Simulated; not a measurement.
## EuCo$_{2}$GeSi: geometry relaxation (part 1 of 4)

System: EuCo$_{2}$GeSi (I4mm, 5 atoms in the cell).
Method: DFT r2SCAN, scalar-relativistic, plane waves, PAW, spin-polarised.

The structure derives from a Materials Project entry. Figures and captions count atoms from 1; the log counts them from 0 in places.

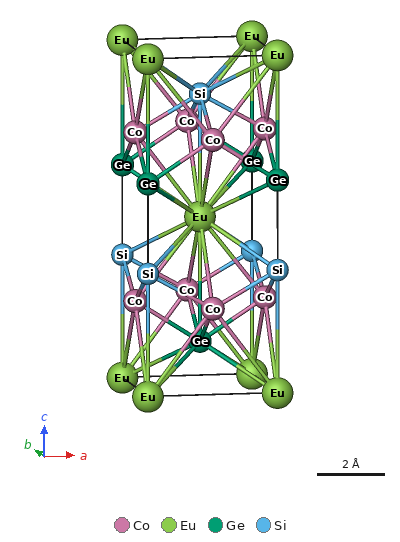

The starting structure (ball-and-stick view of the cell 2 times as large as that of the calculation, set on its symmetry axes, seen slightly off an axis). An atom can appear more than once, as a periodic image.

**Key numbers**

```tsv
quantity	value
outcome	converged
space group (tolerance 0.01 Å)	I4mm (107)
electrons treated	69
free energy	−23987.8209 eV
Fermi energy	14.388 eV
gap on the k-point mesh	none (metallic)
net moment of the cell	6.95 μB
integrated absolute moment	7.13 μB
pressure	−0.01 GPa
final volume	79.27 Å³
largest force (length of the vector) at the end	0.002 eV/Å
final cell	a = 5.846 Å, b = 5.846 Å, c = 5.846 Å, α = 140.76°, β = 140.76°, γ = 56.70°
hardware	8 threads of Arm Neoverse V1, 24 GiB of memory available, shared host
wall time	7 min (CPU time 54 min)
peak memory	1.8 GiB
```

**Remarks**

The electronic state found may not be the lowest one.

**Input**
```yaml
crystal:
  lattice:
    - [-1.98752931, 1.98752931, 5.13728511]
    - [1.98752931, -1.98752931, 5.13728511]
    - [1.98752931, 1.98752931, -5.13728511]
  atoms:
    - { symbol: Co, position: [0.754122, 0.254122, 0.5] }
    - { symbol: Co, position: [0.254122, 0.754122, 0.5] }
    - { symbol: Eu, position: [0.998872, 0.998872, 0.0], spin: 7.35 }
    - { symbol: Ge, position: [0.629798, 0.629798, 0.0] }
    - { symbol: Si, position: [0.363086, 0.363086, 0.0] }
basis:
  ecutwfc: 500
kpoints:
  mp_grid: { grid: [12, 12, 12] }
hamiltonian:
  xc: r2scan
scf:
  occupations: { method: gaussian, width: 0.05 }
  lower_state_search: "off"
output:
  forces: true
  stress: true
  eigenvalues: true
  populations: true
  hubbard: { sites: [{ species: Eu, l: f }] }
  write_density: true
  write_potential: true
  elf: true
  volumetric_format: npy
magnetization:
  spin_polarized: true
relax:
  adjacent_minimum: "off"
  f_tol: 0.005
  max_steps: 80
  cell: { stress_tol: 0.05 }
```

Command:
```bash
dft run input.yaml --threads 8 --pin off --max-ram 14336MiB --backend cpu --events-out ev --progress --plain --runs-dir out
```

**Output**
```
Eu: projections on atomic orbitals take those of the free atom [Kr 4d10] 4f7 5s2 5p6 5d0 6s2, of charge +0.00 (hamiltonian.pseudopotentials.projection_atoms); the dataset's partial waves leave at most 1.0e-3 of an orbital's norm unspanned inside its sphere
Engine: dft, aarch64-unknown-linux-gnu
Pseudopotentials: kind: paw
Pseudopotential: Co, paw, valence charge 17, recommended cutoff 500 eV (meta_gga), Co.paw
Pseudopotential: Eu, paw, valence charge 17, recommended cutoff 500 eV (meta_gga), Eu.paw
Pseudopotential: Ge, paw, valence charge 14, recommended cutoff 500 eV (meta_gga), Ge.paw
Pseudopotential: Si, paw, valence charge 4, recommended cutoff 500 eV (meta_gga), Si.paw
Functional definition: r2SCAN
  parameter k0 = 0.174
  parameter k1 = 0.065
  parameter a1 = 4.9479
  exchange = r2scan_x(k0 = k0, k1 = k1, a1 = a1)
  correlation = r2scan_c
Crystal: 5 atoms, lattice volume = 81.175 Å³
Basis set: ecut = 500 eV, 2067 PW (Γ), exchange–correlation on 180×180×180 points (64 copies of the dense FFT grid, shifted against one another)
Bands: 46, of which v1, the nominal top of the filled ones, is band 35 counted from 1 (34 counted from 0)
Symmetry: 8 space group operations
Space group: I4mm (ITA 107), of the structure as read, at distance tolerance 4.3e-5 Å
Magnetic group: BNS 107.227 (UNI 887), of the structure as read, at distance tolerance 4.3e-5 Å
k-points: 163 of 1728 (time reversal used)
Non-local potential: Co, projectors of the file, l = 0: 3, l = 1: 2, l = 2: 3, l = 3: 1
Non-local potential: Eu, projectors of the file, l = 0: 3, l = 1: 2, l = 2: 2, l = 3: 3
Non-local potential: Ge, projectors of the file, l = 0: 2, l = 1: 2, l = 2: 3, l = 3: 1
Non-local potential: Si, projectors of the file, l = 0: 2, l = 1: 2, l = 2: 2
PAW form: soft (Blöchl's): semilocal exchange-correlation on the pseudo side does not see the compensation charge
PAW frozen core: Co, regenerated for the run's functional (the file was generated under x = pbe(κ = 0.804, μ = 0.2195149727645171), c = pbe(β = 0.06672455060314922))
PAW frozen core: Eu, regenerated for the run's functional (the file was generated under x = pbe(κ = 0.804, μ = 0.2195149727645171), c = pbe(β = 0.06672455060314922))
PAW frozen core: Ge, regenerated for the run's functional (the file was generated under x = pbe(κ = 0.804, μ = 0.2195149727645171), c = pbe(β = 0.06672455060314922))
PAW frozen core: Si, regenerated for the run's functional (the file was generated under x = pbe(κ = 0.804, μ = 0.2195149727645171), c = pbe(β = 0.06672455060314922))
PAW one-centre angular grid: Co, 590 points (default); XC on 160 Gauss nodes
PAW one-centre angular grid: Eu, 2702 points (default); XC on 160 Gauss nodes
PAW one-centre angular grid: Ge, 590 points (default); XC on 160 Gauss nodes
PAW one-centre angular grid: Si, 302 points (default); XC on 160 Gauss nodes
Initial density: superposition of atomic densities (chi_scale 0.1, normalization cell)
Starting moments: Σ|m| = 7.35 μB on 1 of 5 sites
Initial wavefunctions: pseudopotential atomic-orbital guess
Functional: x = r2scan, c = r2scan; τ floored in thin density (d = 2e-4 eV/Å³)
```
